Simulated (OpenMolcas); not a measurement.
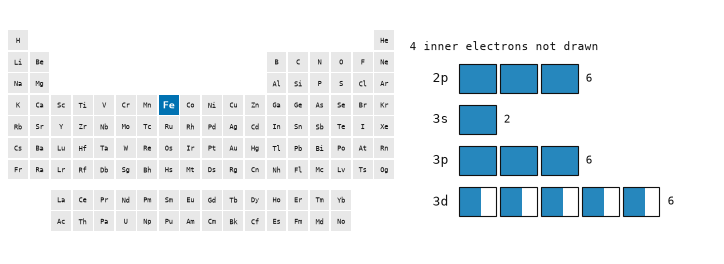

Left, the place of iron in the periodic table; right, the outer shells of the leading configuration of the lowest level: a box for each of the 2l + 1 orbitals, shaded by the share of the shell that is filled, with the electron count at the right.

# Fe²⁺: multiconfigurational calculation (part 1 of 2)

System: Fe²⁺, among 5 point charges of −2.6 e at 1.94 Å, trigonal bipyramid (D3h), axial distortion 1.01, whose field is part of the energies.
Method: state-averaged CASSCF, active space 6 electrons in the shell 3d, basis ANO-RCC-VDZP, DKH2 scalar Hamiltonian, spin-orbit coupling by RASSI with atomic mean-field integrals (OpenMolcas).

The input:
```
&GATEWAY
Coord
1

Fe 0.0 0.0 0.0
Basis=ANO-RCC-VDZP
Group=NoSym
NoMove
AngMom=0.0 0.0 0.0
AMFI
XField
5 Angstrom 0
1.940000 0.000000 0.000000 -2.600000
-0.970000 1.680089 0.000000 -2.600000
-0.970000 -1.680089 0.000000 -2.600000
0.000000 0.000000 1.959400 -2.600000
0.000000 0.000000 -1.959400 -2.600000
&SEWARD
&RASSCF
FileOrb=start.orb
Symmetry=1
Spin=5
nActEl=6 0 0
Inactive=9
Ras2=5
CIRoot=5 5 1
SDav=5
CIMx=300
Iter=120 100
PrWF=0.3
OrbListing=Nothing
MaxOrb=0
SupSym
1
10 10 11 12 13 14 23 24 25 26 27
>>> COPY $Project.JobIph JOB001
&RASSCF
FileOrb=start.orb
Symmetry=1
Spin=3
nActEl=6 0 0
Inactive=9
Ras2=5
CIRoot=45 45 1
SDav=45
CIMx=300
Iter=120 100
PrWF=0.3
OrbListing=Nothing
MaxOrb=0
SupSym
1
10 10 11 12 13 14 23 24 25 26 27
>>> COPY $Project.JobIph JOB002
&RASSCF
FileOrb=start.orb
Symmetry=1
Spin=1
nActEl=6 0 0
Inactive=9
Ras2=5
CIRoot=50 50 1
SDav=50
CIMx=300
Iter=120 100
PrWF=0.3
OrbListing=Nothing
MaxOrb=0
SupSym
1
10 10 11 12 13 14 23 24 25 26 27
>>> COPY $Project.JobIph JOB003
&RASSI
NrOfJobIphs=3 5 45 50
1 2 3 4 5
1 2 3 4 5 6 7 8 9 10 11 12 13 14 15 16 17 18 19 20 21 22 23 24 25 26 27
28 29 30 31 32 33 34 35 36 37 38 39 40 41 42 43 44 45
1 2 3 4 5 6 7 8 9 10 11 12 13 14 15 16 17 18 19 20 21 22 23 24 25 26 27
28 29 30 31 32 33 34 35 36 37 38 39 40 41 42 43 44 45 46 47 48 49 50
IphNames
JOB001
JOB002
JOB003
EJob
SpinOrbit
DIPRint=1.0
SOCoupling=1000.0
Subsets=2
Property=9
'ANGMOM' 1 'ANGMOM' 2 'ANGMOM' 3 'MLTPL  1' 1 'MLTPL  1' 2 'MLTPL  1' 3
'AMFI' 1 'AMFI' 2 'AMFI' 3
SOProperty=3
'ANGMOM' 1 'ANGMOM' 2 'ANGMOM' 3
```

The file start.orb holds starting orbitals from an earlier step. A driver script formed the levels outside the program, from RASSI's spin-orbit matrix and the active-space energies, averaged over the components of each term or state.

Hardware: 1 thread of Arm Neoverse V2, 112 GiB of memory available, shared host.

Launched with:
```bash
OMP_NUM_THREADS=1 MOLCAS_MEM=1689 MOLCAS_PROJECT=a pymolcas a.inp > a.log  # once for each step of the input, in one work folder
```

Output (extracts):
```
--- SEWARD ---
Basis set label: FE.ANO-RCC...5S4P2D1F.

      Electronic valence basis set:
      ------------------
      Associated Effective Charge  26.000000 au
      Associated Actual Charge     26.000000 au
      Nuclear Model: Point charge

      Shell  nPrim  nBasis  Cartesian Spherical Contaminant
         s      21       5        X
         p      15       4        X
         d      10       2                 X
         f       6       1                 X
                  Relativistic Douglas-Kroll-Hess integrals:
                    - DKH order of Hamiltonian: 2
                    - DKH order of Properties : 0
                  Atomic mean-field integrals
--- RASSCF ---
Wave function specifications:
      -----------------------------

      Number of closed shell electrons          18
      Number of electrons in active shells       6
      Max number of holes in RAS1 space          0
      Max nr of electrons in RAS3 space          0
      Number of inactive orbitals                9
      Number of active orbitals                  5
      Number of secondary orbitals              20
      Spin quantum number                      2.0
      State symmetry                             1
Orbital specifications:
      -----------------------

      Symmetry species                           1
                                                 a
      Frozen orbitals                            0
      Inactive orbitals                          9
      Active orbitals                            5
      RAS1 orbitals                              0
      RAS2 orbitals                              5
      RAS3 orbitals                              0
      Secondary orbitals                        20
      Deleted orbitals                           0
      Number of basis functions                 34
      Number of CSFs                             5
      Number of root(s) required                 5
      Iter CI   SX   CI       RASSCF       Energy    max ROT     max BLB   max BLB  Level Ln srch  Step   QN
          iter iter root      energy       change     param      element    value   shift minimum  type update
 Nr of preliminary CI iterations:   1
      Total energies have been shifted. Add                -1000.00 au
        1   1    6    0  -277.55468910    0.00E+00   1.16E-01*  12  25 1  2.09E-01*  0.00   0.00    SX    NO
        2   1    7    0  -277.57102099   -1.63E-02*  7.81E-02    7  20 1  1.71E-01*  0.00   0.00    SX    NO
        3   1    6    0  -277.57207118   -1.05E-03* -6.80E-02    9  22 1 -1.49E-01*  0.00   0.00    SX    NO
        4   1    6    0  -277.57685790   -4.79E-03* -6.49E-02    7  20 1  1.39E-01*  0.00   0.00    SX    NO
        5   1    6    0  -277.57713998   -2.82E-04* -2.82E-02    7  20 1 -1.32E-01*  0.00   0.51    LS   YES
        6   1    5    0  -277.59395399   -1.68E-02* -4.57E-03    9  22 1 -1.29E-02*  0.00   1.14    QN   YES
        7   1    5    0  -277.59420862   -2.55E-04* -3.03E-04    7  20 1  1.34E-03*  0.00   0.93    QN   YES
        8   1    4    0  -277.59421002   -1.40E-06* -1.26E-05    7  20 1  6.19E-05   0.00   1.00    QN   YES
        9   1    3    0  -277.59421002   -3.10E-09  -2.87E-06    7  20 1  8.57E-06   0.00   1.19    QN   YES
      Convergence after  9 iterations
       10   1    3    0  -277.59421002   -8.21E-11  -2.87E-06    9  22 1 -9.26E-08   0.00   1.19    QN   YES
      Natural orbitals and occupation numbers for root  1
      sym 1:   1.000000   2.000000   1.000000   1.000000   1.000000
      Natural orbitals and occupation numbers for root  2
      sym 1:   1.000000   2.000000   1.000000   1.000000   1.000000
      Natural orbitals and occupation numbers for root  3
      sym 1:   1.000000   1.000000   1.000000   1.000000   2.000000
::    RASSCF root number  1 Total energy:  -1277.60445340
::    RASSCF root number  2 Total energy:  -1277.60445340
::    RASSCF root number  3 Total energy:  -1277.60050160
::    RASSCF root number  4 Total energy:  -1277.60050159
::    RASSCF root number  5 Total energy:  -1277.56114011
--- RASSCF ---
Wave function specifications:
      -----------------------------

      Number of closed shell electrons          18
      Number of electrons in active shells       6
      Max number of holes in RAS1 space          0
      Max nr of electrons in RAS3 space          0
      Number of inactive orbitals                9
      Number of active orbitals                  5
      Number of secondary orbitals              20
      Spin quantum number                      1.0
      State symmetry                             1
Orbital specifications:
      -----------------------

      Symmetry species                           1
                                                 a
      Frozen orbitals                            0
      Inactive orbitals                          9
      Active orbitals                            5
      RAS1 orbitals                              0
      RAS2 orbitals                              5
      RAS3 orbitals                              0
      Secondary orbitals                        20
      Deleted orbitals                           0
      Number of basis functions                 34
      Number of CSFs                            45
      Number of root(s) required                45
      Iter CI   SX   CI       RASSCF       Energy    max ROT     max BLB   max BLB  Level Ln srch  Step   QN
          iter iter root      energy       change     param      element    value   shift minimum  type update
 Nr of preliminary CI iterations:   1
      Total energies have been shifted. Add                -1000.00 au
        1   1    3    0  -277.44022262    0.00E+00  -1.29E-02   12  25 1 -2.10E-02*  0.00   0.00    SX    NO
        2   1    6    0  -277.44054885   -3.26E-04* -9.52E-03    7  20 1 -2.65E-02*  0.00   0.00    SX    NO
        3   1    6    0  -277.44057596   -2.71E-05* -9.95E-03    7  20 1  2.21E-02*  0.00   0.00    SX    NO
        4   1    6    0  -277.44057888   -2.92E-06* -9.75E-03    7  20 1 -2.26E-02*  0.00   0.00    SX    NO
        5   1    6    0  -277.44059682   -1.79E-05*  4.73E-03    7  20 1  2.22E-02*  0.00   0.50    LS   YES
        6   1    4    0  -277.44107058   -4.74E-04*  1.08E-04    9  22 1  5.27E-04*  0.00   1.02    QN   YES
        7   1    3    0  -277.44107083   -2.46E-07* -1.48E-06    9  22 1  5.49E-06   0.00   1.01    QN   YES
        8   1    2    0  -277.44107083   -1.93E-11   1.20E-07   12  25 1 -1.82E-07   0.00   1.02    QN   YES
      Convergence after  8 iterations
        9   1    2    0  -277.44107083    0.00E+00   1.20E-07   11  24 1  2.12E-08   0.00   1.02    QN   YES
      Natural orbitals and occupation numbers for root  1
      sym 1:   1.890008   1.890008   0.081360   1.069312   1.069312
      Natural orbitals and occupation numbers for root  2
      sym 1:   1.474537   1.474525   0.253389   1.398767   1.398782
      Natural orbitals and occupation numbers for root  3
      sym 1:   1.474526   1.474536   0.253389   1.398768   1.398781
::    RASSCF root number  1 Total energy:  -1277.52649628
::    RASSCF root number  2 Total energy:  -1277.51311273
::    RASSCF root number  3 Total energy:  -1277.51311273
::    RASSCF root number  4 Total energy:  -1277.51262999
::    RASSCF root number  5 Total energy:  -1277.51262999
::    RASSCF root number  6 Total energy:  -1277.50362984
::    RASSCF root number  7 Total energy:  -1277.50362984
::    RASSCF root number  8 Total energy:  -1277.49893832
::    RASSCF root number  9 Total energy:  -1277.49893831
::    RASSCF root number 10 Total energy:  -1277.49213296
::    RASSCF root number 11 Total energy:  -1277.49213295
::    RASSCF root number 12 Total energy:  -1277.49160164
::    RASSCF root number 13 Total energy:  -1277.49160164
::    RASSCF root number 14 Total energy:  -1277.49136952
::    RASSCF root number 15 Total energy:  -1277.48067470
::    RASSCF root number 16 Total energy:  -1277.48067470
::    RASSCF root number 17 Total energy:  -1277.47902992
::    RASSCF root number 18 Total energy:  -1277.47902992
::    RASSCF root number 19 Total energy:  -1277.47575576
::    RASSCF root number 20 Total energy:  -1277.47575576
::    RASSCF root number 21 Total energy:  -1277.47361581
::    RASSCF root number 22 Total energy:  -1277.47361581
::    RASSCF root number 23 Total energy:  -1277.46623093
::    RASSCF root number 24 Total energy:  -1277.46412434
::    RASSCF root number 25 Total energy:  -1277.45768099
::    RASSCF root number 26 Total energy:  -1277.45768099
::    RASSCF root number 27 Total energy:  -1277.45281614
::    RASSCF root number 28 Total energy:  -1277.45281614
::    RASSCF root number 29 Total energy:  -1277.44874168
::    RASSCF root number 30 Total energy:  -1277.44874168
--- RASSCF ---
Wave function specifications:
      -----------------------------

      Number of closed shell electrons          18
      Number of electrons in active shells       6
      Max number of holes in RAS1 space          0
      Max nr of electrons in RAS3 space          0
      Number of inactive orbitals                9
      Number of active orbitals                  5
      Number of secondary orbitals              20
      Spin quantum number                      0.0
      State symmetry                             1
Orbital specifications:
      -----------------------

      Symmetry species                           1
                                                 a
      Frozen orbitals                            0
      Inactive orbitals                          9
      Active orbitals                            5
      RAS1 orbitals                              0
      RAS2 orbitals                              5
      RAS3 orbitals                              0
      Secondary orbitals                        20
      Deleted orbitals                           0
      Number of basis functions                 34
      Number of CSFs                            50
      Number of root(s) required                50
      Iter CI   SX   CI       RASSCF       Energy    max ROT     max BLB   max BLB  Level Ln srch  Step   QN
          iter iter root      energy       change     param      element    value   shift minimum  type update
 Nr of preliminary CI iterations:   1
      Total energies have been shifted. Add                -1000.00 au
        1   1    4    0  -277.36492304    0.00E+00  -5.53E-03   12  25 1 -9.20E-03*  0.00   0.00    SX    NO
        2   1    5    0  -277.36500297   -7.99E-05*  3.97E-03    7  20 1 -1.32E-02*  0.00   0.00    SX    NO
        3   1    5    0  -277.36500739   -4.42E-06*  4.16E-03    7  20 1  1.11E-02*  0.00   0.00    SX    NO
        4   1    5    0  -277.36500789   -4.94E-07*  4.10E-03    7  20 1 -1.14E-02*  0.00   0.00    SX    NO
        5   1    5    0  -277.36501019   -2.31E-06* -2.02E-03    7  20 1  1.12E-02*  0.00   0.50    LS   YES
        6   1    4    0  -277.36513214   -1.22E-04* -2.50E-05    9  22 1  1.23E-04*  0.00   1.01    QN   YES
        7   1    3    0  -277.36513216   -1.67E-08* -5.29E-07    8  18 1  1.62E-06   0.00   1.01    QN   YES
        8   1    2    0  -277.36513216   -4.55E-12  -6.82E-08    8  21 1 -3.60E-07   0.00   1.23    QN   YES
      Convergence after  8 iterations
        9   1    2    0  -277.36513216   -6.82E-13  -6.82E-08   12  25 1 -9.13E-09   0.00   1.23    QN   YES
      Natural orbitals and occupation numbers for root  1
      sym 1:   1.003402   1.003405   0.071587   1.960803   1.960803
      Natural orbitals and occupation numbers for root  2
      sym 1:   1.003404   1.003402   0.071587   1.960803   1.960803
      Natural orbitals and occupation numbers for root  3
      sym 1:   1.132190   1.800750   0.134124   1.800750   1.132186
::    RASSCF root number  1 Total energy:  -1277.47945761
::    RASSCF root number  2 Total energy:  -1277.47945761
::    RASSCF root number  3 Total energy:  -1277.47144967
::    RASSCF root number  4 Total energy:  -1277.46292991
::    RASSCF root number  5 Total energy:  -1277.46292991
::    RASSCF root number  6 Total energy:  -1277.46084044
::    RASSCF root number  7 Total energy:  -1277.46084044
::    RASSCF root number  8 Total energy:  -1277.45316001
::    RASSCF root number  9 Total energy:  -1277.45316001
::    RASSCF root number 10 Total energy:  -1277.45018520
::    RASSCF root number 11 Total energy:  -1277.45018519
::    RASSCF root number 12 Total energy:  -1277.43794932
::    RASSCF root number 13 Total energy:  -1277.43794932
::    RASSCF root number 14 Total energy:  -1277.43207238
::    RASSCF root number 15 Total energy:  -1277.42900334
::    RASSCF root number 16 Total energy:  -1277.42900333
::    RASSCF root number 17 Total energy:  -1277.42844277
::    RASSCF root number 18 Total energy:  -1277.42844277
::    RASSCF root number 19 Total energy:  -1277.41785042
::    RASSCF root number 20 Total energy:  -1277.41785042
::    RASSCF root number 21 Total energy:  -1277.41608462
::    RASSCF root number 22 Total energy:  -1277.41608462
::    RASSCF root number 23 Total energy:  -1277.41352190
::    RASSCF root number 24 Total energy:  -1277.41352189
::    RASSCF root number 25 Total energy:  -1277.39964574
::    RASSCF root number 26 Total energy:  -1277.39378022
::    RASSCF root number 27 Total energy:  -1277.39378021
::    RASSCF root number 28 Total energy:  -1277.37834083
::    RASSCF root number 29 Total energy:  -1277.37286742
::    RASSCF root number 30 Total energy:  -1277.36610336
```

(Continued in part 2.) Outcome of the run: converged.

The OpenMolcas run behind this took 23 s of wall time on one thread of Arm Neoverse V2. The machine was shared, so the time is rough.
